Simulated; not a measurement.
## Single-point calculation, with input and output: CuNiAu

The run: single-point calculation of CuNiAu (P3m1, 3 atoms in the cell). Method and program: DFT PBE, scalar-relativistic, plane waves, PAW, no spin polarisation.

The structure derives from a Materials Project entry. It belongs to a series of runs on one base structure; here: input drawn at random.

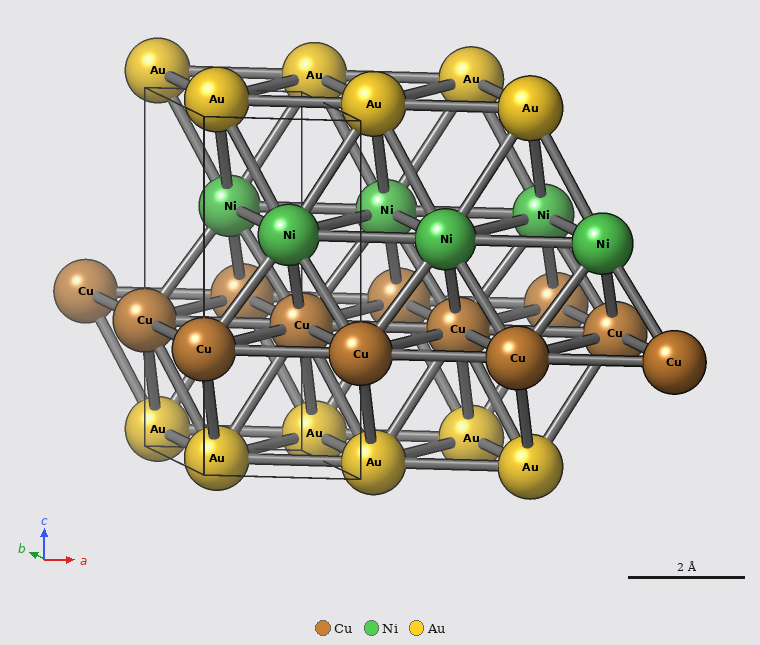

Figure 1. The structure (ball-and-stick view of the cell of the calculation, repeated 3 × 2 × 1, seen slightly off an axis).

**Input file**
```yaml
crystal:
  lattice:
    - [2.7458229106, 0.0, 0.0]
    - [-1.3729114553, 2.3779523948, 0.0]
    - [0.0, 0.0, 6.3409791168]
  atoms:
    - { symbol: Cu, position: [0.0, 0.0, 0.350923] }
    - { symbol: Ni, position: [0.6666666667, 0.3333333333, 0.651221] }
    - { symbol: Au, position: [0.3333333333, 0.6666666667, 0.997856] }
basis:
  ecutwfc: 420
kpoints:
  mp_grid: { grid: [6, 6, 2] }
hamiltonian:
  xc: pbe
  dispersion: none
scf:
  occupations: { method: tetrahedron, width: 0.05 }
  mixing: { algorithm: anderson, beta: 0.11, ndim: 6 }
  max_iter: 61
output:
  forces: true
  stress: true
  eigenvalues: true
```

Hardware: 1 thread of an x86-64 CPU, shared host.

Launch command:
```bash
dft run input.yaml --threads 1 --pin off --max-ram 1331MiB --backend cpu --events-out ev --progress --plain --runs-dir out
```

**Log**
```
Warning: output.forces, output.stress, relax.cell or npt_langevin: where a Kohn–Sham band that disperses or a degenerate level is filled in part under the method tetrahedron, the forces or the stress that this run publishes need not agree with its energy (scf.occupations.method in the input reference, under Limitations); prefer a smearing scheme for the forces or the stress
Warning: scf.occupations.width is set but nothing reads it: it is the width of a smearing, and this deck's scf.occupations.method fills the bands without one; leave width out of the next deck (a restart compares it), or set method to a smearing (fermi_dirac, gaussian, methfessel_paxton, cold)
band count auto-derived: 35 (N_el = 56.0; filled up to band 28; 34 by the electrons, moments and atoms)
Engine: dft, x86_64-unknown-linux-gnu
Pseudopotentials: kind: paw
Pseudopotential: Cu, paw, valence charge 19, recommended cutoff 420 eV (normal), Cu.paw
Pseudopotential: Ni, paw, valence charge 18, recommended cutoff 420 eV (normal), Ni.paw
Pseudopotential: Au, paw, valence charge 19, recommended cutoff 420 eV (normal), Au.paw
Functional definition: PBE
  parameter kappa = 0.804
  parameter beta = 0.06672455060314922
  exchange = pbe_x(kappa = kappa, mu = beta*pi^2/3)
  correlation = pbe_c(beta = beta)
Crystal: 3 atoms, lattice volume = 41.403 Å³
Basis set: ecut = 420 eV, 807 PW (Γ), exchange–correlation on 40×40×90 points (8 copies of the dense FFT grid, shifted against one another)
Bands: 35, of which v1, the nominal top of the filled ones, is band 28 counted from 1 (27 counted from 0)
Symmetry: 6 space group operations
Space group: P3m1 (ITA 156), of the structure as read, at distance tolerance 3.5e-5 Å
k-points: 14 of 72 (time reversal used)
Non-local potential: Cu, projectors of the file, l = 0: 3, l = 1: 2, l = 2: 3, l = 3: 1
Non-local potential: Ni, projectors of the file, l = 0: 3, l = 1: 2, l = 2: 3, l = 3: 1
Non-local potential: Au, projectors of the file, l = 0: 3, l = 1: 2, l = 2: 2, l = 3: 1
PAW form: soft (Blöchl's): semilocal exchange-correlation on the pseudo side does not see the compensation charge
PAW one-centre angular grid: Cu, 590 points (default); XC on 64 Gauss nodes
PAW one-centre angular grid: Ni, 590 points (default); XC on 64 Gauss nodes
PAW one-centre angular grid: Au, 590 points (default); XC on 64 Gauss nodes
Initial density: superposition of atomic densities (neutral atoms: chi_scale 0, normalization atom), corrected by the library's trained network
Initial wavefunctions: pseudopotential atomic-orbital guess
Functional: x = pbe(κ = 0.804, μ = 0.2195149727645171), c = pbe(β = 0.06672455060314922)
SCF iter   1: F=—  HF=-25613.872588 eV  |F-HF|=—  |Δ(HF+E_count)|=         —  Δρ=5.47e-3  dr2=2.74e-2  ethr=1.77e-3  ⟨swp⟩=5.8  Hψ=1824  notcnv=0
preconditioner: auto → Kerker (q_TF=auto, 2.869 Å⁻¹)  [metal: no gap  n_scr=22 (ndim 6)  ℏωp=32.6 eV  f_vac=0.000]
SCF iter   2: F=—  HF=-25613.871946 eV  |F-HF|=—  |Δ(HF+E_count)|=   6.43e-4  Δρ=3.59e-3  dr2=1.55e-2  ethr=4.90e-5  ⟨swp⟩=1.9  Hψ=727  notcnv=0  defer=12  κ⁻¹=1.0e0(r=1)
SCF iter   3: F=—  HF=-25613.870870 eV  |F-HF|=—  |Δ(HF+E_count)|=   1.08e-3  Δρ=2.48e-3  dr2=7.58e-3  ethr=2.78e-5  ⟨swp⟩=2.0  Hψ=524  notcnv=0  defer=16  κ⁻¹=6.8e-3(r=2)
SCF iter   4: F=—  HF=-25613.869362 eV  |F-HF|=—  |Δ(HF+E_count)|=   1.51e-3  Δρ=1.79e-3  dr2=1.55e-3  ethr=1.35e-5  ⟨swp⟩=2.1  Hψ=539  notcnv=0  defer=17  κ⁻¹=9.5e-5(r=3)
SCF iter   5: F=—  HF=-25613.868821 eV  |F-HF|=—  |Δ(HF+E_count)|=   5.41e-4  Δρ=1.29e-3  dr2=4.92e-4  ethr=2.76e-6  ⟨swp⟩=2.4  Hψ=712  notcnv=0  defer=17  κ⁻¹=3.2e-6(r=4)
SCF iter   6: F=—  HF=-25613.868603 eV  |F-HF|=—  |Δ(HF+E_count)|=   2.18e-4  Δρ=1.11e-3  dr2=4.55e-4  ethr=8.78e-7  ⟨swp⟩=2.3  Hψ=775  notcnv=0  defer=17  κ⁻¹=1.3e-6(r=5)
SCF iter   7: F=—  HF=-25613.868703 eV  |F-HF|=—  |Δ(HF+E_count)|=   1.00e-4  Δρ=4.10e-4  dr2=2.89e-5  ethr=8.13e-7  ⟨swp⟩=2.0  Hψ=749  notcnv=0  defer=17  κ⁻¹=7.6e-7(r=5)
SCF iter   8: F=—  HF=-25613.868705 eV  |F-HF|=—  |Δ(HF+E_count)|=   1.84e-6  Δρ=3.03e-4  dr2=1.58e-5  ethr=5.16e-8  ⟨swp⟩=2.1  Hψ=716  notcnv=0  defer=17  κ⁻¹=5.1e-4(r=5)
SCF iter   9: F=—  HF=-25613.868719 eV  |F-HF|=—  |Δ(HF+E_count)|=   1.49e-5  Δρ=9.18e-5  dr2=1.37e-6  ethr=2.83e-8  ⟨swp⟩=2.4  Hψ=941  notcnv=0  defer=17  κ⁻¹=1.6e-3(r=5)
SCF iter  10: F=—  HF=-25613.868721 eV  |F-HF|=—  |Δ(HF+E_count)|=   1.44e-6  Δρ=8.26e-5  dr2=1.16e-6  ethr=2.45e-9  ⟨swp⟩=1.9  Hψ=498  notcnv=0  defer=17  κ⁻¹=3.1e-5(r=5)
SCF iter  11: F=—  HF=-25613.868726 eV  |F-HF|=—  |Δ(HF+E_count)|=   4.63e-6  Δρ=3.76e-5  dr2=2.48e-7  ethr=2.07e-9  ⟨swp⟩=2.1  Hψ=947  notcnv=0  defer=17  κ⁻¹=6.7e-7(r=5)
SCF iter  12: F=—  HF=-25613.868726 eV  |F-HF|=—  |Δ(HF+E_count)|=   4.49e-7  Δρ=3.36e-5  dr2=2.36e-7  ethr=1.79e-10  ⟨swp⟩=5.4  Hψ=1573  notcnv=0  κ⁻¹=4.3e-5(r=5)
SCF iter  13: F=—  HF=-25613.868726 eV  |F-HF|=—  |Δ(HF+E_count)|=   2.63e-7  Δρ=2.99e-5  dr2=2.36e-7  ethr=4.22e-10  ⟨swp⟩=2.0  Hψ=537  notcnv=0  defer=17  κ⁻¹=7.3e-5(r=5)
SCF iter  14: F=—  HF=-25613.868726 eV  |F-HF|=—  |Δ(HF+E_count)|=   1.45e-7  Δρ=3.12e-5  dr2=2.34e-7  ethr=4.21e-10  ⟨swp⟩=1.0  Hψ=473  notcnv=0  defer=17  κ⁻¹=3.3e-5(r=5)
SCF iter  15: F=—  HF=-25613.868724 eV  |F-HF|=—  |Δ(HF+E_count)|=   2.52e-6  Δρ=2.46e-5  dr2=1.64e-7  ethr=4.18e-10  ⟨swp⟩=2.0  Hψ=537  notcnv=0  defer=17  κ⁻¹=3.3e-5(r=5)
SCF iter  16: F=—  HF=-25613.868722 eV  |F-HF|=—  |Δ(HF+E_count)|=   1.46e-6  Δρ=1.83e-5  dr2=1.16e-7  ethr=2.93e-10  ⟨swp⟩=2.1  Hψ=701  notcnv=0  defer=17  κ⁻¹=4.7e-6(r=5)
SCF iter  17: F=-25613.868724 eV  HF=-25613.868724 eV  |F-HF|=1.89e-8  |Δ(HF+E_count)|=   1.55e-6  Δρ=1.33e-5  dr2=5.88e-8  ethr=1.79e-10  ⟨swp⟩=4.0  Hψ=1692  notcnv=0
SCF 1 converged in 17 iterations: F = -25613.868724 eV  dr2 = 5.88e-8
  greatest PAW one-centre occupation: 1.001 electrons in one spin orbital (limit 2), on the Ni atom at site 1 (counted from 0), in its partial waves of l = 1
```

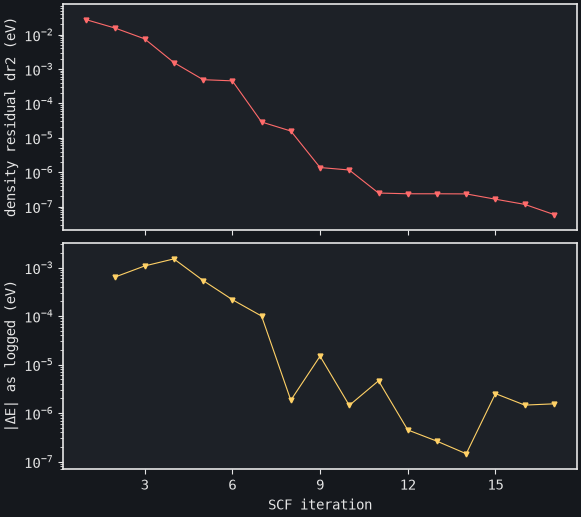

Figure 2. Convergence of the self-consistent field: density residual dr2 and size of the energy change against the SCF iteration. The residual falls almost steadily, with no more than small rises.

```
SCF converged after 17 iterations
Stability not checked: this state was not tested for a lower state beside it, because cold or Methfessel-Paxton smearing, or corrected tetrahedra, fill the levels in a way that the test cannot read (fill_not_monotonic; see scf.lower_state_search)
Free energy (F): -25613.868724 eV
Harris-Foulkes:  -25613.868724 eV  (|F-HF|=1.89e-8)
Internal energy: -25613.860008 eV  (E = F + TS)
E sigma→0 (E₀):  -25613.868724 eV
Entropy (-TS):   -0.008716 eV (-2.905 meV/atom)
Fermi energy:    18.037701 eV
--- Per-component energies (eV) ---
  E_band       = -877.056491
  E_kinetic    = 1186.740501
  E_local      = -9630.144849  (includes V_loc(G=0)·N_el)
  E_nonlocal   = 1106.111222
  E_hartree    = 4154.433516
  E_xc         = -401.249507
  E_vxc        = -498.675014  (∫ρ·V_xc dr)
  E_paw        = -13005.321475  (= ΣΔE_a)
  E_vpaw       = -1349.947462  (= ΣTr[D̂ρ^β])
  E_aug_tail   = 0.002228  (compensation charges beyond the density's cutoff)
  E_ewald      = -9024.431645
  E_smearing   = -0.008716  (= −TS)
  E_closure    = 0.000000  (closes the sum)
  Σ components = -25613.868724   (vs F -25613.868724, Δ=0.00e0)
--- Forces (eV/Å), atoms counted from 1 ---
  atom   1  Cu     0.00000000    -0.00000000     0.02437192
  atom   2  Ni    -0.00000000     0.00000000    -0.01709111
  atom   3  Au     0.00000000    -0.00000000    -0.00733938
  max |Σ_I F_I| component: 5.86e-5 eV/Å
--- Stress (GPa, compression-positive) ---
        0.953473       0.000000       0.000000
        0.000000       0.953473      -0.000000
        0.000000      -0.000000       1.020287
  P = ⅓ Tr σ = 0.9757 GPa (9.757 kbar)
--- Band table (eV; the first three rows and the last of 14) ---
  k-point 0: bands = ["-94.3422", "-88.0230", "-84.6867", "-51.7503", "-51.6857", "-51.6857", "-45.0845", "-45.0715", "-45.0715", "-39.4364", "-39.3427", "-39.3427", "8.2003", "10.6243", "12.8703", "12.8703", "13.0580", "14.1723", "14.6035", "14.6035", "15.2958", "15.4652", "15.4652", "15.9059", "15.9059", "16.5397", "16.8330", "16.8330", "17.4377", "17.4377", "27.3549", "27.9820", "33.2387", "37.1208", "37.1208"]
  k-point 1: bands = ["-94.3422", "-88.0230", "-84.6867", "-51.7503", "-51.6857", "-51.6857", "-45.0845", "-45.0715", "-45.0715", "-39.4364", "-39.3426", "-39.3426", "8.4928", "10.5223", "11.6180", "12.8713", "12.8713", "14.5884", "14.6724", "14.6724", "15.4479", "15.4479", "15.7608", "15.7608", "16.1427", "16.8543", "16.8543", "17.5192", "17.5192", "17.8107", "22.7864", "33.1852", "33.3459", "36.3798", "36.3798"]
  k-point 2: bands = ["-94.3415", "-88.0187", "-84.6853", "-51.7493", "-51.6944", "-51.6880", "-45.0853", "-45.0828", "-45.0750", "-39.4273", "-39.4182", "-39.3615", "9.1286", "11.2493", "12.5227", "12.7798", "13.5307", "14.1249", "14.4007", "14.4807", "15.1352", "15.4966", "15.6271", "15.8706", "16.0681", "16.7298", "17.0345", "17.3143", "17.4632", "17.9309", "28.0220", "28.4097", "30.6555", "33.4390", "33.7888"]
  k-point 13: bands = ["-94.3387", "-88.0036", "-84.6804", "-51.7458", "-51.7102", "-51.7101", "-45.1104", "-45.1103", "-45.0769", "-39.5531", "-39.5531", "-39.3952", "12.2789", "12.3107", "12.6211", "12.6464", "13.1904", "14.6974", "14.7817", "15.1665", "15.2943", "15.5745", "16.7010", "16.7685", "16.8623", "17.0200", "17.5073", "21.1304", "21.5627", "21.5734", "22.0471", "22.7550", "23.2012", "28.9816", "29.5076"]
```

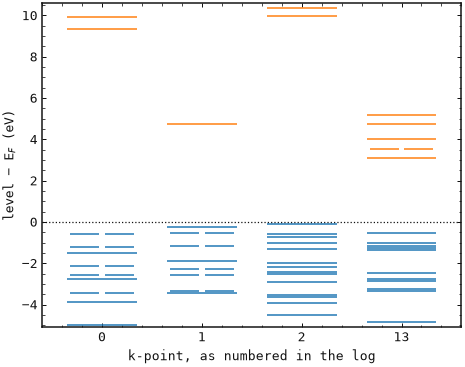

Figure 3. Kohn–Sham levels near the Fermi level (dotted) at the few k-points that the log prints; levels within 0.02 eV of each other stand side by side. The system is metallic on the full mesh.

**Results in brief**

| quantity | value |
| --- | --- |
| outcome | converged |
| space group (tolerance 0.01 Å) | P3m1 (156) |
| electrons treated | 56 |
| free energy | −25613.8687 eV |
| Fermi energy | 18.038 eV |
| gap on the k-point mesh | none (metallic) |
| pressure | 0.98 GPa |
| largest force (length of the vector) | 0.024 eV/Å |
| wall time | 2 s |
| peak memory | 0.36 GiB |

**Remarks**

The k-point mesh is coarse (a preliminary or cheap run), so energies and forces are approximate. Notes on the run: forces and stress from tetrahedron occupations may miss the slope of the energy. The run has no spin polarisation, so a magnetic state may lie lower. Spin–orbit coupling is left out, which matters for Au.
